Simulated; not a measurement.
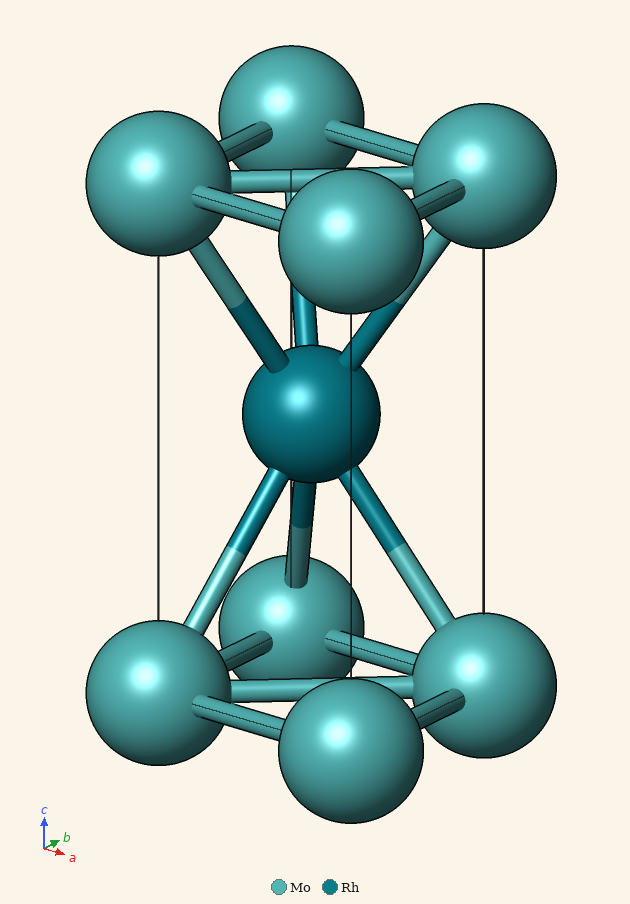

This ball-and-stick model is shown slightly off an axis. Atoms at the boundary of the conventional unit cell (the box) are drawn once for each face, edge or corner they touch. Cell: a = 2.78 Å, b = 2.78 Å, c = 4.43 Å, α = 90.00°, β = 90.00°, γ = 120.00°.

The initial geometry was a structure listed in the Materials Project. Earlier steps of the study may have refined or changed the cell and positions. The program was used for an electronic-structure calculation on it.

Question: Summary of the structure:

Answer: The formula is MoRh. It is primitive hexagonal, space group P-6m2 (No. 187). It has 2 atoms to the cell (1 Mo, 1 Rh). Mo is coordinated by six Mo and six Rh in an anticuboctahedral arrangement (about 2.8 Å to Mo, 2.7 Å to Rh). Rh sits among six Mo and six Rh in an anticuboctahedral arrangement (about 2.7 Å to Mo, 2.8 Å to Rh). The bonds build a three-dimensional framework.

All computed values are from DFT r2SCAN, scalar-relativistic, plane waves, PAW. Settings: an energy cutoff of 500 eV, k-points on an 18×18×10 grid, Gaussian smearing of 0.1 eV, no spin polarisation.

Question: Classify it as metallic or gapped, with the value.

Answer: A metal: bands cross the Fermi level.

Question: State the Bader charges by element.

Answer: Mo +0.50 e; Rh -0.50 e.

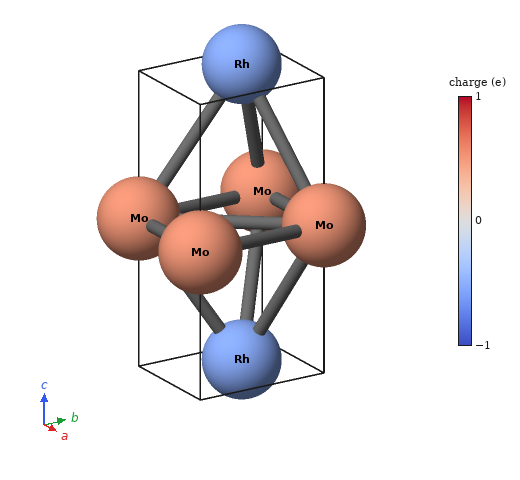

The atoms coloured by those charges. The run's cell of 2 atoms is drawn, so axes and origin can differ from the first picture.

Question: Is the structure in equilibrium?

Answer: No. All forces vanish to within 0.01 eV/Å. The pressure is -4.8 GPa, so the cell would contract.

Cost: the r2SCAN single point behind this (2 atoms in its input) took 91 s on one thread of Arm Neoverse V2, with a peak memory of 0.6 GiB. The command was `dft run input.yaml --threads 1 --pin off --max-ram 2560MiB --backend cpu --events-out ev --progress --plain --runs-dir out`. The host was shared with other jobs. The program was a development build.
